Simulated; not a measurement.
# In on the Ga site in Ga₂O₃: how the atoms around it move

In on the Ga site in Ga₂O₃, a crystal with space group C2/m: charge state −1, in a supercell of 120 atoms whose total spin moment was set to 1 μB. The atoms were relaxed with r²SCAN.

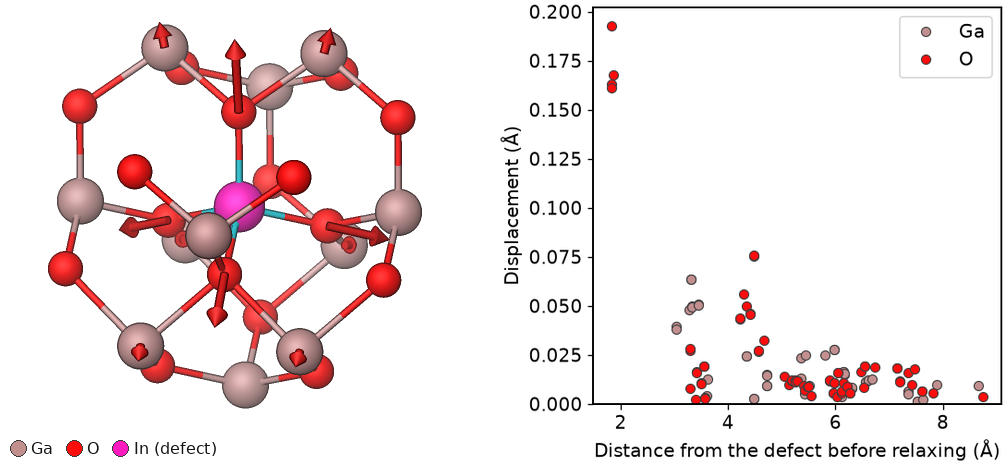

Left: the surroundings of the defect before relaxing, with arrows 8 times as long as the displacements. Right: how far each other atom moves.

The nearest neighbours of the In atom are four O. Their distance from it grows from 1.84 to 2.01 Å on average. The largest displacement of another atom is 0.19 Å; beyond 4.6 Å, half the shortest distance between a defect and its periodic image, no atom moves by more than 0.04 Å.

Measured cost: 36 s on 1 × NVIDIA H100 80GB HBM3 with 6 threads of AMD EPYC 7R13 (Zen 3), shared host (relaxation of atoms, r2SCAN, spin-polarised, InGa47O72, 120 atoms, charge -1, k-mesh 1×1×1, cutoff 500 eV).
